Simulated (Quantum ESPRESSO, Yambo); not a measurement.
Two runs on FeS2 (Marcasite).

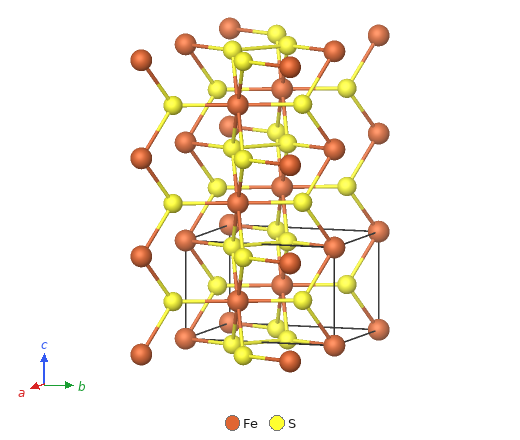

The structure (iron orange, sulfur yellow). 2×1×3 cells are drawn. Some periodic images of atoms are drawn too.

The database entry behind the starting cell differs from later determinations by our own check (an axis about 0.6 % short against later determinations), so it need not match the best structure at ambient conditions.

The structure is orthorhombic, space group Pnnm (No. 58). The conventional cell has a = 4.440 Å, b = 5.390 Å, c = 3.370 Å, α = 90.00°, β = 90.00°, γ = 90.00°. Fe has 6 S at 2.21 to 2.24 Å nearest. Nearest to S lie 3 Fe at 2.21 to 2.24 Å and 1 S at 2.25 Å. Farther neighbours and most contacts between anions are not listed.

```
Fe S
1.0
     4.44000    0.00000    0.00000
     0.00000    5.39000    0.00000
     0.00000    0.00000    3.37000
Fe S
2 4
Direct
  0.00000 0.00000 0.00000
  0.50000 0.50000 0.50000
  0.20300 0.37500 0.00000
  0.29700 0.87500 0.50000
  0.79700 0.62500 0.00000
  0.70300 0.12500 0.50000
```

The cell and positions come from the Crystallography Open Database and are kept as given unless a step says otherwise.

The first (Yambo, G0W0 on PBE, norm-conserving files, 4×2×4 mesh, 239 bands, screening to 142.9 eV, Godby-Needs plasmon pole) moved the gap on the mesh from 0.83 eV to 0.40 eV.

Q: What gap does the second give (Yambo, G0W0 on PBE, norm-conserving files, 4×2×4 mesh, 545 bands, screening to 217.7 eV, Godby-Needs plasmon pole)?

0.35 eV, that is −0.05 eV from the first. More bands and a higher cutoff deepen the correlation part, unequally for the two edges.

In the G0W0 run levels were corrected at 3 k points alone, so a gap called «on the mesh» is the least over those, and an edge elsewhere would be missed.

The 4×2×4 mesh is coarse for this cell, which bears on the long-range parts of exchange and screening.

Measured cost of this study's runs, whether or not they are used above (PBE, FeS2, 6 atoms, cutoff 82 Ry), all on 16 MPI ranks of Arm Neoverse V1, shared host:

| program | run | k-mesh | bands | wall time |
| --- | --- | --- | --- | --- |
| Quantum ESPRESSO's pw.x | SCF | 6×4×6 | – | 31 s |
| Quantum ESPRESSO's pw.x | states at fixed density | 4×2×4 | 545 | 4.3 min |

Each time is that of one step. Some steps read the files of earlier runs, which need not all be listed here.

[Paths, hosts, dates, memory and timing lines, banners, echoed tables and standing remarks are left out of the program output.]

[Logs are printed without paths, hosts, clocks, repeated set-up lines and the standing remarks that a program may print on its own settings, such as how far it seeks lower states.]

[Runs of the session that timed out or met a known fault of the program may be left out.]

[Hosts, paths, dates, database ids (printed as entryN), source tags and the programs' standing remarks are cut or masked in the printed files.]

[This study's Quantum ESPRESSO runs used version 7.5.]
